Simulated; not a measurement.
Geometry relaxation, with input and output: Cu4O (part 5 of 5)

Cu4O (slab, 15 atoms in the cell); DFT PBE+D3(BJ), scalar-relativistic, plane waves, PAW, no spin polarisation; cutoff 420 eV, 4×4×1 k-mesh, Gaussian smearing of 0.1 eV. The structure derives from an entry of the Crystallography Open Database. The input holds or restrains some coordinates. It belongs to a series of runs on one base structure; here: 1 O3 a cell, donor, over a bridge Cu-Cu site.

Geometry of the input (Å; fractional positions):
```
5.0394  0.0000  0.0000
-2.5197  4.3642  0.0000
0.0000  0.0000  24.3237
Cu 0.3333  0.1667  0.3289
Cu 0.3333  0.6667  0.3289
Cu 0.8333  0.1667  0.3289
Cu 0.8333  0.6667  0.3289
Cu 0.6667  0.3333  0.4141
Cu 0.6667  0.8333  0.4141
Cu 0.1667  0.3333  0.4141
Cu 0.1667  0.8333  0.4141
Cu -0.0000  0.5000  0.4992
Cu 0.0000  0.0000  0.4992
Cu 0.5000  0.5000  0.4992
Cu 0.5000  0.0000  0.4992
O  0.5000  0.7500  0.5782
O  0.5709  0.8403  0.6314
O  0.4291  0.6597  0.6690
```

Trajectory as extended XYZ, continued
```
15
Lattice="5.0394 0.0000 0.0000 -2.5197 4.3642 0.0000 0.0000 0.0000 24.3237" Properties=species:S:1:pos:R:3:forces:R:3 step=33 energy=-81199.37834
Cu    1.2598    0.7274    8.0000    0.0616   0.0302   0.0095
Cu    0.0000    2.9095    8.0000    0.0476   0.0250   0.2062
Cu    3.7795    0.7274    8.0000    0.0029  -0.0250   0.0788
Cu    2.5197    2.9095    8.0000   -0.0173   0.0105   0.0816
Cu    2.5544    1.4686   10.1352    0.0268   0.0204  -0.0377
Cu    1.3001    3.6559   10.1676    0.0103   0.0080  -0.0003
Cu    0.0522    1.4615   10.0966    0.0184   0.0062   0.0097
Cu   -1.2243    3.6713   10.0983    0.0139   0.0152   0.0047
Cu   -1.1883    2.2168   12.1075    0.0240   0.0111   0.0072
Cu    0.0841    0.0422   12.2280   -0.1887  -0.1066  -0.6740
Cu    1.4449    2.2221   12.2844    0.0400  -0.0788  -0.0233
Cu    2.6526    0.1298   12.2945   -0.0377   0.0950  -0.0590
O     0.0433    2.9251   13.2708    0.0122  -0.0147   0.0111
O     0.5262    0.2940   14.0494    0.1868   0.1143   0.4458
O     1.6885    0.9644   13.9759   -0.2024  -0.1121  -0.0577
15
Lattice="5.0394 0.0000 0.0000 -2.5197 4.3642 0.0000 0.0000 0.0000 24.3237" Properties=species:S:1:pos:R:3:forces:R:3 step=34 energy=-81199.42220
Cu    1.2598    0.7274    8.0000    0.0593   0.0330  -0.0558
Cu    0.0000    2.9095    8.0000    0.0324   0.0173   0.1425
Cu    3.7795    0.7274    8.0000    0.0047  -0.0291   0.0078
Cu    2.5197    2.9095    8.0000   -0.0222   0.0173   0.0080
Cu    2.5480    1.4697   10.1076   -0.0607  -0.0353   0.0107
Cu    1.2759    3.6449   10.1317    0.0099   0.0055  -0.0467
Cu    0.0408    1.4599   10.0828   -0.0186  -0.0006  -0.0225
Cu   -1.2337    3.6672   10.0828   -0.0104  -0.0148  -0.0221
Cu   -1.2529    2.1837   12.0936    0.0200   0.0096   0.0218
Cu   -0.0035   -0.0047   12.1294   -0.0379  -0.0194  -0.0194
Cu    1.3758    2.1713   12.2565   -0.0141   0.0050  -0.0487
Cu    2.5706    0.1017   12.2575    0.0012  -0.0020  -0.0581
O    -0.0135    2.8993   13.2373    0.0070  -0.0106   0.0679
O     0.3978    0.2252   14.0329   -0.1289  -0.0697  -0.1099
O     1.5429    0.8870   13.9409    0.1568   0.0931   0.1228
15
Lattice="5.0394 0.0000 0.0000 -2.5197 4.3642 0.0000 0.0000 0.0000 24.3237" Properties=species:S:1:pos:R:3:forces:R:3 step=35 energy=-81199.42816
Cu    1.2598    0.7274    8.0000    0.0486   0.0278  -0.0552
Cu    0.0000    2.9095    8.0000    0.0129   0.0068   0.1035
Cu    3.7795    0.7274    8.0000   -0.0160  -0.0211  -0.0181
Cu    2.5197    2.9095    8.0000   -0.0261  -0.0039  -0.0183
Cu    2.5250    1.4573   10.1101   -0.0156  -0.0089  -0.0171
Cu    1.2586    3.6356   10.1091    0.0032   0.0018   0.0049
Cu    0.0169    1.4521   10.0778    0.0020  -0.0016  -0.0071
Cu   -1.2532    3.6519   10.0777   -0.0004   0.0027  -0.0063
Cu   -1.2717    2.1744   12.1089    0.0140   0.0079  -0.0086
Cu   -0.0277   -0.0169   12.1088   -0.0072  -0.0037  -0.0067
Cu    1.3526    2.1612   12.2368   -0.0180  -0.0171   0.0257
Cu    2.5487    0.0892   12.2365   -0.0232  -0.0062   0.0265
O    -0.0210    2.8964   13.2389    0.0259   0.0151  -0.0057
O     0.3661    0.2103   14.0053    0.0172   0.0103  -0.0078
O     1.5153    0.8738   13.9529   -0.0172  -0.0099  -0.0099
```

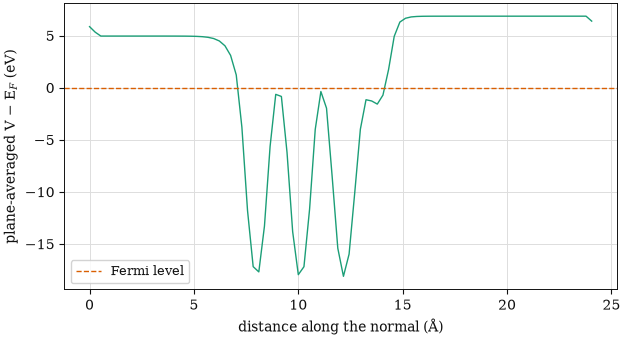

Fig. 1: Plane average of the electrostatic potential energy of an electron across the cell, from the Fermi level. The vacuum level lies 6.86 eV above the Fermi level on the upper side and 4.96 eV on the lower.

Summary

- outcome: converged under the restraints of the input
- electrons treated: 246
- free energy: −81199.4282 eV
- work function, top face: 6.86 eV
- work function, bottom face: 4.96 eV
- Fermi energy: 0.548 eV
- gap on the k-point mesh: none (metallic)
- final volume: 534.95 Å³
- work function (upper face): 6.86 eV
- largest force (length of the vector) at the end, held atoms and coordinates included: 0.105 eV/Å
- wall time: 21 min (CPU time 80 min)
- peak memory: 2.1 GiB

Notes

The run has no spin polarisation, so a magnetic state may lie lower.

Hardware used: 4 threads of Arm Neoverse V1. The host was shared with other jobs. The program was a development build.
